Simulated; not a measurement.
# Quasi-harmonic thermodynamics of Mg3Sb2 (P-3m1), part 2 of 2

Aim: the lattice, expansion, heat capacity and bulk modulus of Mg3Sb2 as it warms.

DFT LDA, scalar-relativistic, plane waves, PAW; PAW set soft_1.

So far. Step 2 (Probe on a coarse mesh): The start is under -2.0 GPa at this level and looks like an insulator or semiconductor on this mesh. Step 4 (Relaxing to small residual forces and stress): The residual pressure is 0.0047 GPa, small enough for phonons. The relaxed cell has a = 4.499, c = 7.116 Å (conventional setting).

The database entry behind the starting cell differs from later determinations by our own check (about 0.5 % long), so it need not match the best structure at ambient conditions.

## (5) The quasi-harmonic study

Thermal expansion follows from how the free energy of the vibrations (and of the electrons in a metal) changes with strain, so the program makes strained cells, their phonons and a fit in one run.

input.yaml

```yaml
crystal:
  lattice:
    - [4.4986178578, 0.0, 0.0]
    - [-2.2493089289, 3.8959173467, 0.0]
    - [0.0, 0.0, 7.1157571273]
  atoms:
    - { symbol: Mg, position: [0.3333333333, 0.6666666667, 0.6322699423] }
    - { symbol: Mg, position: [0.6666666667, 0.3333333333, 0.3677300577] }
    - { symbol: Mg, position: [0.0, 0.0, 0.0] }
    - { symbol: Sb, position: [0.3333333333, 0.6666666667, 0.2246026734] }
    - { symbol: Sb, position: [0.6666666667, 0.3333333333, 0.7753973266] }
kpoints:
  mp_grid: { grid: [10, 10, 6] }
hamiltonian:
  xc: lda
  pseudopotentials: { kind: paw, paw: { folder: soft_1 }, xc_functional: pbe }
scf:
  occupations: { method: gaussian, width: 0.01 }
  lower_state_search: "off"
output:
  eigenvalues: true
phonons:
  method: dfpt
  qmesh: [2, 2, 1]
  temperatures: { t_max: 800.0, t_step: 50 }
  thermal_expansion: {}
```

Launch:

```
$ dft run input.yaml --threads 4 --pin off --max-ram 16384MiB --backend cpu --events-out ev --progress --plain --runs-dir out
```

Numbers of over 12 decimals in the logs are rounded to 6 here.

Output:

```text
[...]
Crystal: 5 atoms, lattice volume = 124.712 Å³
Basis set: ecut = 487.2 eV, 2983 PW (Γ), exchange–correlation on 72×72×108 points (8 copies of the dense FFT grid, shifted against one another)
Bands: 36, of which v1, the nominal top of the filled ones, is band 30 counted from 1 (29 counted from 0)
Symmetry: 12 space group operations
[...]
k-points: 72 of 600
[...]
SCF iter   1: F=—  HF=-18378.849072 eV  |F-HF|=—  |Δ(HF+E_count)|=         —  Δρ=2.78e-2  dr2=1.22e0  ethr=3.10e-3  ⟨swp⟩=8.2  Hψ=12627  notcnv=0
[...]
SCF iter  10: F=-18378.609027 eV  HF=-18378.609027 eV  |F-HF|=7.28e-12  |Δ(HF+E_count)|=  8.73e-11  Δρ=1.33e-7  dr2=1.95e-11  ethr=1.00e-12  ⟨swp⟩=11.7  Hψ=12777  notcnv=0
SCF 1 converged in 10 iterations: F = -18378.609027 eV  dr2 = 1.95e-11
[...]
relax step   1: F+E_penalty+E_count = -18378.60902677 eV  Δ(F+E_penalty+E_count) = +0.000e0 eV  max|allowed force component| = 9.493e-4 eV/Å  Δτ_max = 0.0000 Å  (10 SCF iters, accepted)
[...]
SCF iter   5: F=-18378.609027 eV  HF=-18378.609027 eV  |F-HF|=7.28e-12  |Δ(HF+E_count)|=  3.64e-12  Δρ=5.77e-8  dr2=7.58e-12  ethr=1.00e-12  ⟨swp⟩=4.0  Hψ=8497  notcnv=0
SCF 2 converged in 5 iterations: F = -18378.609027 eV  dr2 = 7.58e-12
relax step   2: F+E_penalty+E_count = -18378.60902681 eV  Δ(F+E_penalty+E_count) = -4.612e-8 eV  max|allowed force component| = 8.430e-4 eV/Å  Δτ_max = 0.0003 Å  (5 SCF iters, accepted)
SCF iter   1: F=—  HF=-18378.609027 eV  |F-HF|=—  |Δ(HF+E_count)|=         —  Δρ=4.56e-6  dr2=2.21e-8  ethr=2.93e-10  ⟨swp⟩=3.1  Hψ=5205  notcnv=0
[...]
SCF iter   4: F=-18378.609027 eV  HF=-18378.609027 eV  |F-HF|=3.64e-12  |Δ(HF+E_count)|=  7.28e-12  Δρ=6.66e-8  dr2=1.38e-11  ethr=1.00e-12  ⟨swp⟩=7.8  Hψ=10817  notcnv=0
SCF 3 converged in 4 iterations: F = -18378.609027 eV  dr2 = 1.38e-11
relax step   3: F+E_penalty+E_count = -18378.60902693 eV  Δ(F+E_penalty+E_count) = -1.106e-7 eV  max|allowed force component| = 4.044e-5 eV/Å  Δτ_max = 0.0001 Å  (4 SCF iters, accepted)
SCF iter   1: F=—  HF=-18378.609027 eV  |F-HF|=—  |Δ(HF+E_count)|=         —  Δρ=2.86e-7  dr2=1.62e-10  ethr=1.28e-12  ⟨swp⟩=3.0  Hψ=7019  notcnv=0
SCF iter   2: F=-18378.609027 eV  HF=-18378.609027 eV  |F-HF|=1.46e-11  |Δ(HF+E_count)|=  2.91e-11  Δρ=1.51e-7  dr2=2.93e-11  ethr=1.00e-12  ⟨swp⟩=3.9  Hψ=10058  notcnv=0
SCF 4 converged in 2 iterations: F = -18378.609027 eV  dr2 = 2.93e-11
relax step   4: F+E_penalty+E_count = -18378.60902693 eV  Δ(F+E_penalty+E_count) = -3.638e-10 eV  max|allowed force component| = 9.536e-6 eV/Å  Δτ_max = 0.0000 Å  (2 SCF iters, accepted)
SCF converged after 2 iterations
Free energy (F): -18378.609027 eV
[...]
Internal energy: -18378.609027 eV  (E = F + TS)
E sigma→0 (E₀):  -18378.609027 eV
Fermi energy:    7.790329 eV
[...]
--- Stress (GPa, compression-positive) ---
        0.003781       0.000000       0.000000
        0.000000       0.003781       0.000000
        0.000000       0.000000       0.000971
  P = ⅓ Tr σ = 0.0028 GPa (0.028 kbar)
--- Band table (eV; the first three rows and the last of 72) ---
  k-point 0: bands = [... 26 lower, 6.5754, 7.3103, 7.3103, 7.7335, 8.9317, 8.9717, 10.8147, 10.8147, ... 2 higher]
  k-point 1: bands = [... 26 lower, 6.6210, 6.9378, 7.2598, 7.2598, 9.0456, 9.4864, 10.6746, 10.6746, ... 2 higher]
  k-point 2: bands = [... 26 lower, 6.7488, 6.7488, 7.1204, 7.1204, 9.2655, 9.8096, 10.5087, 10.5087, ... 2 higher]
  k-point 71: bands = [... 26 lower, 3.7547, 4.3561, 6.6409, 6.6729, 9.4510, 9.5182, 10.3517, 10.4554, ... 2 higher]
── thermal expansion: 5 new cells, 5 in all ──
thermal expansion: relaxation of cell 2
thermal expansion: relaxation of cell 3
thermal expansion: relaxation of cell 4
thermal expansion: relaxation of cell 5
── thermal expansion: 3 new cells, 8 in all ──
thermal expansion: relaxation of cell 6
thermal expansion: electrons of cell 6
thermal expansion: phonons of cell 6
WARN: thermal expansion, phonons of cell 6: eigensolver did not converge (k=4): 1 band(s) unlocked after 20 sweeps at ethr=2.13e-12 eV (storage-precision floor; scheduled 1.00e-12 eV) (lowest unlocked band 35, counted from 0; max residual 2.91e-6 eV among the unlocked bands, 2.91e-6 eV over every band)
thermal expansion: relaxation of cell 7
thermal expansion: relaxation of cell 8
thermal expansion: electrons of cell 1
thermal expansion: electrons of cell 2
thermal expansion: electrons of cell 3
thermal expansion: electrons of cell 4
thermal expansion: electrons of cell 5
thermal expansion: electrons of cell 7
thermal expansion: electrons of cell 8
thermal expansion: phonons of cell 7
[...]
thermal expansion: phonons of cell 8
[...]
── thermal expansion: 10 new cells, 18 in all ──
thermal expansion: relaxation of cell 9
thermal expansion: relaxation of cell 10
thermal expansion: relaxation of cell 11
thermal expansion: relaxation of cell 12
thermal expansion: relaxation of cell 13
thermal expansion: relaxation of cell 14
thermal expansion: relaxation of cell 15
thermal expansion: relaxation of cell 16
thermal expansion: relaxation of cell 17
thermal expansion: relaxation of cell 18
thermal expansion: electrons of cell 9
thermal expansion: electrons of cell 10
thermal expansion: electrons of cell 11
thermal expansion: electrons of cell 12
thermal expansion: electrons of cell 13
thermal expansion: electrons of cell 14
thermal expansion: electrons of cell 15
thermal expansion: electrons of cell 16
thermal expansion: electrons of cell 17
thermal expansion: electrons of cell 18
thermal expansion: phonons of cell 9
[...]
thermal expansion: phonons of cell 10
[...]
thermal expansion: phonons of cell 11
[...]
thermal expansion: phonons of cell 12
[...]
thermal expansion: phonons of cell 13
[...]
WARN: thermal expansion: eigensolver_not_converged in the phonons of 8 cells: 6, 7, 8, 9, 10, 11, 12, 13
WARN: thermal expansion: phonon_interpolation_lacks_dipole_term in the phonons of 8 cells: 6, 7, 8, 9, 10, 11, 12, 13
--- Relaxed structure (4 steps of the walk, 4 accepted, 0 SCFs on fresh bases) ---
  F+E_penalty+E_count = -18378.60902693 eV   max|allowed force component| = 9.536e-6 eV/Å
  atoms:
    - { symbol: Mg, position: [0.333333, 0.666667, 0.632261] }
    - { symbol: Mg, position: [0.666667, 0.333333, 0.367739] }
    - { symbol: Mg, position: [0, 0, 0.0] }
    - { symbol: Sb, position: [0.333333, 0.666667, 0.224581] }
    - { symbol: Sb, position: [0.666667, 0.333333, 0.775419] }
--- Thermal expansion: 18 cells in 3 rounds, 0 GPa ---
  no lower state was looked for at cell 6: scf.lower_state_search: off
  without vibrations: a 4.49875, b 4.49875, c 7.11572 Å, V 124.7193 Å³, B 47.67 GPa
  at 0 K: a 4.50831, b 4.50831, c 7.12950 Å, V 125.4923 Å³, B 46.75 GPa
  zero-point expansion: a +0.212, b +0.212, c +0.194, V +0.620 %
      T/K        a/Å        b/Å        c/Å       V/Å³ | expansion of a, b, c, V (1e-6/K)   | that of V in the mean from 25 °C | C_P, C_V (J/mol K of the cell) | B_T, B_S (GPa)
     0.00    4.50831    4.50831    7.12950   125.4923 |    0.00    0.00    0.00    0.00 |   39.67 |     0.000     0.000 |    46.75    46.75
   100.00    4.51019    4.51019    7.13580   125.7081 |   10.21   10.21   17.10   37.53 |   51.12 |    84.848    84.358 |    45.96    46.22
   200.00    4.51621    4.51621    7.15005   126.2956 |   15.45   15.45   21.82   52.72 |   56.06 |   113.269   111.396 |    44.31    45.06
   298.15    4.52359    4.52359    7.16617   126.9944 |   17.65   17.65   23.97   59.27 |       - |   121.870   118.470 |    42.44    43.66
   350.00    4.52784    4.52784    7.17527   127.3948 |   18.57   18.57   25.01   62.16 |   60.82 |   124.483   120.192 |    41.36    42.84
   450.00    4.53665    4.53665    7.19402   128.2253 |   20.33   20.33   27.25   67.90 |   63.83 |   128.335   122.073 |    39.09    41.09
   550.00    4.54632    4.54632    7.21464   129.1414 |   22.30   22.30   30.13   74.74 |   67.13 |   131.820   123.093 |    36.52    39.11
   650.00    4.55701    4.55701    7.23778   130.1653 |   24.74   24.74   34.16   83.64 |   70.97 |   135.733   123.751 |    33.61    36.87
   750.00    4.56900    4.56900    7.26456   131.3353 |   27.98   27.98   40.14   96.10 |   75.65 |   140.832   124.252 |    30.27    34.30
   800.00    4.57563    4.57563    7.27989   131.9946 |   30.09   30.09   44.33  104.51 |   78.46 |   144.191   124.477 |    28.38    32.88
  stiffness (GPa) against the strains that keep the symmetry, 3 along the crystal's axis
    without vibrations: C11 + C12 122.87, C13 24.37, C33 87.15
  the static fit leaves 0.000 meV an atom of the energies and, of the stresses, 0.000 GPa of each cell's largest along a strain (root mean squares over the cells), whose Pulay part it has at -0.005 GPa
  vibrations' free energy: its fit leaves 0.0033 meV an atom at the most
  the electrons' free energy at temperature is in it; its fit leaves 0.0007 meV an atom at the most
  free energies summed between the sampled wave vectors
  estimated error of the fitted expansion in any direction: up to 6.330e-6/K, at 800 K (an estimate, not a bound: it was exceeded on models of known expansion)
  by sums over the sampled wave vectors an expansion of the volume parts by up to 3.31e-6/K
  by a static energy of one degree less an expansion of the volume parts by up to 0.10e-6/K
  band gaps on the cells' k-points are 0.020 to 0.202 eV
  eigensolver_not_converged in the phonons of 8 cells: 6, 7, 8, 9, 10, 11, 12, 13
  phonon_interpolation_lacks_dipole_term in the phonons of 8 cells: 6, 7, 8, 9, 10, 11, 12, 13
```

It took 83 min on 4 threads of Arm Neoverse V1, shared host; peak memory 3.3 GiB; 5.4 h of CPU time.

This step gave:

| Property | Result |
| --- | --- |
| pressure | 0.002844 GPa |
| gap on the k-mesh | 0.1152 eV |
| volume expansion coefficient at 298 K | 59.27 1e-6/K |
| C_P at 298 K | 24.37 J/mol-atom/K |
| entropy at 298 K | 37.66 J/mol-atom/K |
| isothermal bulk modulus at 298 K | 42.45 GPa |
| Grüneisen parameter at 298 K | 1.624 |
| volume at 298 K | 25.40 Å³/atom |
| principal linear expansion coefficients at 298 K | 17.65, 17.65, 23.97 1e-6/K |

Strained cells of the study; zero-point energy where phonons were solved; the pressures are stresses at a fixed cutoff and can carry an offset from the finite basis. Expansion cells, by row:

```tsv
cell	|a| (Å)	|b| (Å)	|c| (Å)	V (Å³/atom)	E - E_lowest (meV/atom)	pressure, compression positive (GPa)	gap (eV)	zero-point energy (meV/atom)
1	4.499	4.499	7.116	24.94	0	-0.003	0.1152	-
2	4.535	4.535	7.173	25.55	2.078	-1.089	0.09154	-
3	4.463	4.463	7.059	24.35	2.176	1.2	0.1378	-
4	4.477	4.477	7.186	24.94	0.758	0.038	0.202	-
5	4.521	4.521	7.046	24.94	0.731	-0.036	0.02889	-
6	4.499	4.499	7.116	24.95	0	-0.016	0.1143	28.39
7	4.522	4.522	7.151	25.33	0.848	-0.708	0.09957	27.71
8	4.488	4.488	7.151	24.95	0.183	0.004	0.1576	28.42
9	4.543	4.543	7.211	25.78	3.912	-1.459	0.1021	26.91
10	4.565	4.565	7.26	26.2	8.654	-2.106	0.09428	26.17
11	4.587	4.587	7.308	26.63	15.16	-2.705	0.08544	25.43
12	4.556	4.556	7.181	25.82	4.409	-1.547	0.06069	26.81
13	4.573	4.573	7.34	26.59	14.75	-2.623	0.1244	25.52
14	4.455	4.455	7.045	24.21	3.36	1.508	0.1423	-
15	4.477	4.477	7.08	24.58	0.819	0.722	0.1285	-
16	4.619	4.619	7.379	27.27	27.54	-3.493	0.07097	-
17	4.516	4.516	7.274	25.69	4.08	-1.277	0.1859	-
18	4.57	4.57	7.15	25.86	5.283	-1.631	0.01995	-
```

Quasi-harmonic; a, b, c are the run's own cell vectors. Expansion, by row:

```tsv
T (K)	a (Å)	b (Å)	c (Å)	alpha (deg)	beta (deg)	gamma (deg)	cell volume (Å³/cell)	alpha_a (1e-6/K)	alpha_b (1e-6/K)	alpha_c (1e-6/K)	alpha_V (1e-6/K)	C_P (J/mol-atom/K)	C_V (J/mol-atom/K)	S (J/mol-atom/K)	B_T (GPa)	B_S (GPa)	Grueneisen	extrapolation	fit error (1e-6/K)
0	4.508	4.508	7.13	90	90	120	125.5	0	0	0	0	0	0	0	46.75	46.75	-	0	0
50	4.509	4.509	7.131	90	90	120	125.5	3.8	3.8	9.51	17.11	8.951	8.941	5.311	46.58	46.63	1.348	0	0.54
100	4.51	4.51	7.136	90	90	120	125.7	10.21	10.21	17.1	37.53	16.97	16.87	14.28	45.96	46.22	1.548	0	0.62
150	4.513	4.513	7.143	90	90	120	126	13.59	13.59	20.17	47.35	20.78	20.55	21.98	45.17	45.68	1.579	0	0.65
200	4.516	4.516	7.15	90	90	120	126.3	15.45	15.45	21.82	52.72	22.65	22.28	28.24	44.31	45.06	1.595	0	0.67
250	4.52	4.52	7.158	90	90	120	126.6	16.7	16.7	22.99	56.38	23.71	23.18	33.42	43.39	44.37	1.609	0	0.73
298.1	4.524	4.524	7.166	90	90	120	127	17.65	17.65	23.97	59.27	24.37	23.69	37.66	42.44	43.66	1.624	0	0.83
300	4.524	4.524	7.166	90	90	120	127	17.68	17.68	24.01	59.38	24.39	23.71	37.81	42.41	43.63	1.625	0	0.84
350	4.528	4.528	7.175	90	90	120	127.4	18.57	18.57	25.01	62.16	24.9	24.04	41.61	41.36	42.84	1.641	0	0.92
400	4.532	4.532	7.184	90	90	120	127.8	19.44	19.44	26.07	64.95	25.3	24.26	44.96	40.26	42	1.659	0	1.01
450	4.537	4.537	7.194	90	90	120	128.2	20.33	20.33	27.25	67.9	25.67	24.41	47.96	39.09	41.09	1.679	0	1.1
500	4.541	4.541	7.204	90	90	120	128.7	21.27	21.27	28.58	71.13	26.01	24.53	50.68	37.84	40.13	1.701	0	1.17
550	4.546	4.546	7.215	90	90	120	129.1	22.3	22.3	30.13	74.74	26.36	24.62	53.18	36.52	39.11	1.725	0	1.29
600	4.552	4.552	7.226	90	90	120	129.6	23.45	23.45	31.96	78.86	26.74	24.69	55.49	35.12	38.02	1.751	0	1.53
650	4.557	4.557	7.238	90	90	120	130.2	24.74	24.74	34.16	83.64	27.15	24.75	57.65	33.61	36.87	1.781	0	1.9
700	4.563	4.563	7.251	90	90	120	130.7	26.23	26.23	36.83	89.29	27.61	24.8	59.67	32	35.63	1.814	0	2.35
750	4.569	4.569	7.265	90	90	120	131.3	27.98	27.98	40.14	96.1	28.17	24.85	61.6	30.27	34.3	1.851	0	3.32
800	4.576	4.576	7.28	90	90	120	132	30.09	30.09	44.33	104.5	28.84	24.89	63.44	28.38	32.88	1.894	0	6.33
```

Expansion coefficient against temperature; values in 1e-6/K:

```tsv
temperature (K)	volume	principal 1	principal 3
0	0	0	0
50	17.1	3.8	9.51
100	37.5	10.2	17.1
150	47.4	13.6	20.2
200	52.7	15.4	21.8
250	56.4	16.7	23.0
298	59.3	17.6	24.0
300	59.4	17.7	24.0
350	62.2	18.6	25.0
400	65.0	19.4	26.1
450	67.9	20.3	27.2
500	71.1	21.3	28.6
550	74.7	22.3	30.1
600	78.9	23.4	32.0
650	83.6	24.7	34.2
700	89.3	26.2	36.8
750	96.1	28.0	40.1
800	105	30.1	44.3
```

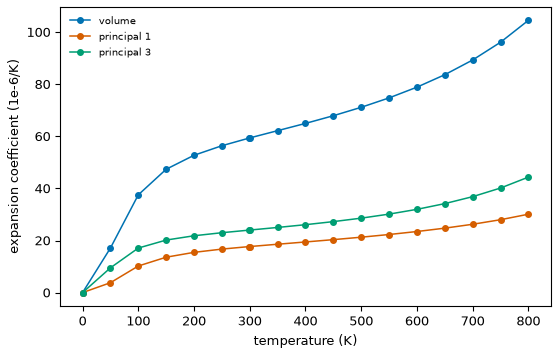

Expansion coefficient, plotted against temperature.

At 298 K the volume expansion is 59.3 × 10⁻⁶/K and B_T is 42.4 GPa. The program raised the cutoff to 487.2 eV by itself: with no cutoff typed, the study takes about 1.16 times the default for its relaxations and scales it with the volume for the phonons.

## (6) Summary of results

- settings of these figures: LDA, 487.2 eV, k 10×10×6, q 2×2×1
- volume expansion coefficient at 298 K: 59.27 1e-6/K
- C_P at 298 K: 24.37 J/mol-atom/K
- entropy at 298 K: 37.66 J/mol-atom/K
- isothermal bulk modulus at 298 K: 42.45 GPa
- Grüneisen parameter at 298 K: 1.624
- volume at 298 K: 25.40 Å³/atom
- principal linear expansion coefficients at 298 K: 17.65, 17.65, 23.97 1e-6/K

In words: Near room temperature Mg3Sb2 expands by 59.3 × 10⁻⁶/K in volume by LDA, with C_P = 24.4 J/(mol K) per mole of atoms and B_T = 42.4 GPa. The expansion is anisotropic: the principal values at 298 K run from 17.6 to 24.0 × 10⁻⁶/K. At some temperatures (first at 800 K) the program's own estimate of the fit error is large against the linear coefficients, so those rows are unreliable. Between 298.15 and 800 K the bulk modulus falls by 33 % and the Grüneisen parameter grows; in this range the quasi-harmonic approximation, which lacks anharmonicity at fixed volume, tends to overshoot. C_P at room temperature is 98 % of the classical 3R an atom; C_V is 95 %, and the rest is expansion work. The log notes that a few bands missed the eigensolver's threshold in the phonon runs. The program warned that the phonons of some cells were interpolated without the dipole term. The PAW files were made for PBE and are used here under another functional, for which the program regenerates the frozen cores.

[Logs are printed without paths, hosts, clocks, repeated set-up lines and the standing remarks that a program may print on its own settings, such as how far it seeks lower states.]

[Hosts, paths, dates, database ids (printed as entryN), source tags and the programs' standing remarks are cut or masked in the printed files.]

[A step with changed settings may run another functional than the one named; its input shows which.]
